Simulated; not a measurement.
```yaml
crystal:
  lattice:
    - [1.89915, -1.89915, 0.00000]
    - [1.89915, 1.89915, 0.00000]
    - [0.00000, 0.00000, 3.99886]
  atoms:
    - { symbol: W, position: [0.00000, 0.00000, 0.00000] }
    - { symbol: W, position: [0.50000, 0.50000, 0.50000] }
```

Space group I4/mmm; computed pressure about 31 GPa in this cell; PAW files of the earlier set (soft_1).

The calculation used DFT LDA, scalar-relativistic, plane waves, PAW.

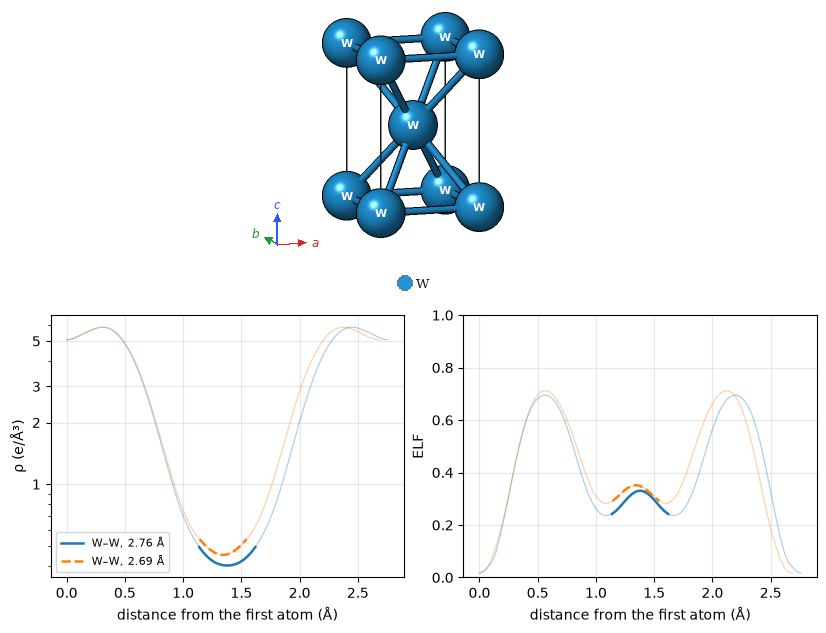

W. Valence pseudo-density and electron localisation function along straight lines between neighbouring atoms. Thin, pale parts lie inside the atomic spheres. The structure is drawn too.

The density is the valence pseudo-density of a PAW calculation; it isn't the true density close to the nuclei.

Compare the contacts.

W–W (2.76 Å): ρ at the midpoint is about 0.4 e/Å³; the ELF is about 0.35 at the midpoint.
W–W (2.69 Å): ρ at the midpoint is about 0.45 e/Å³; the ELF is about 0.35 at the midpoint.

Time and hardware: the LDA single point behind this took 3.8 s (wall time) on one thread of AMD EPYC 9R45 (Zen 5), with a peak memory of 0.42 GiB. The host was shared with other jobs. The program was a development build.
